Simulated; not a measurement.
## Atomic calculation, with input and output: Sc²⁺

- system: Sc²⁺ (Z = 21, 19 electrons) in the configuration [Ar] 4p1 (high spin).
- method: scalar-relativistic Kohn-Sham, r2SCAN, spin-polarised, spherical densities, finite nucleus (the in-house radial solver)

**Results in brief**

```tsv
quantity	value
outcome	converged
total energy	−763.255439 hartree
kinetic energy	769.137038 hartree
electron–nucleus energy	−1797.2413 hartree
Hartree energy	303.303747 hartree
exchange–correlation energy	−38.454903 hartree
radius at density 0.001 e/bohr³	4.28 bohr
SCF iterations	14
hardware	1 CPU thread, shared host
```

**The input**
```
Z 21
configuration [Ar] 4p1
relativity scalar-relativistic
functional r2scan,r2scan
spin polarised
nucleus finite rms 3.5459 fm
c 137.035999084
```

Energies in input and log are in hartree, lengths in bohr (the nuclear radius in fm).

**Log**
```
1s      1   1.0000        -163.15131934
2s      1   1.0000         -18.57203012
2p      1   3.0000         -15.31879445
3s      1   1.0000          -2.92330381
3p      1   3.0000          -2.08648718
4p      1   1.0000          -0.52811433
1s      2   1.0000        -163.14928264
2s      2   1.0000         -18.57103514
2p      2   3.0000         -15.31671819
3s      2   1.0000          -2.91969607
3p      2   3.0000          -2.08224749
4p      2   0.0000          -0.42645847
Etot -763.25543916351
Ekin 769.1370376031206
Encl -1797.2413207506308
Eh 303.3037469676228
Exc -38.454902983622716
err 5.439017485669358e-07
it 14
```

**Orbitals**

```csv
orbital,occupation,energy (eV),⟨r⟩ (bohr),outer maximum (bohr)
1s up,1,−4439.6,0.07306,0.0478
1s down,1,−4439.5,0.07306,0.0478
2s up,1,−505.371,0.3424,0.283
2s down,1,−505.344,0.3424,0.283
2p up,3,−416.846,0.3073,0.232
2p down,3,−416.789,0.3073,0.232
3s up,1,−79.547,1.058,0.920
3s down,1,−79.449,1.060,0.921
3p up,3,−56.776,1.135,0.958
3p down,3,−56.661,1.134,0.959
4p up,1,−14.371,3.444,3.11
```

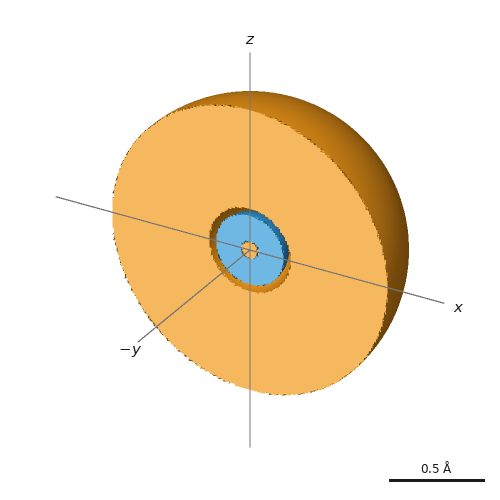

Fig. 1: The 3s orbital of down spin. The surface of constant |ψ| that holds about 90 % of the electron is drawn, orange where ψ is positive and blue where it is negative, with the half in front of the xz plane cut away and the cut face painted. The radial function comes from the spherical calculation and is multiplied by a real spherical harmonic; the overall sign is chosen so that the largest lobe of P(r) is positive; at the scalar-relativistic level it is the large component. It has no angular node and 2 radial nodes, at r = 0.0960 and 0.424 bohr. The outermost maximum of P² lies at 0.921 bohr, ⟨r⟩ = 1.06 bohr, 90 % of the charge lies within 1.58 bohr, and the eigenvalue is −79.4 eV, with 1 electron in the shell for this spin.

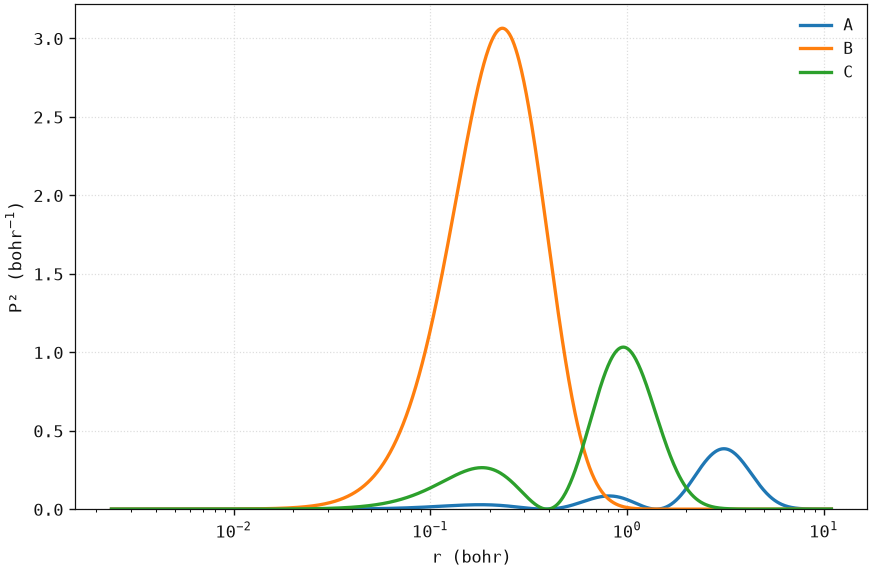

Fig. 2: The radial probability densities P² of 3p up, 2p up and 4p up. A is 4p up; B is 2p up; C is 3p up. 2p up: outer maximum at 0.232 bohr, ⟨r⟩ = 0.307 bohr, 0 nodes, eigenvalue −416.8 eV; 3p up: outer maximum at 0.958 bohr, ⟨r⟩ = 1.13 bohr, 1 node, eigenvalue −56.8 eV; 4p up: outer maximum at 3.11 bohr, ⟨r⟩ = 3.44 bohr, 2 nodes, eigenvalue −14.4 eV.

The run behind this needed 0.1 s on one thread (processor not recorded).
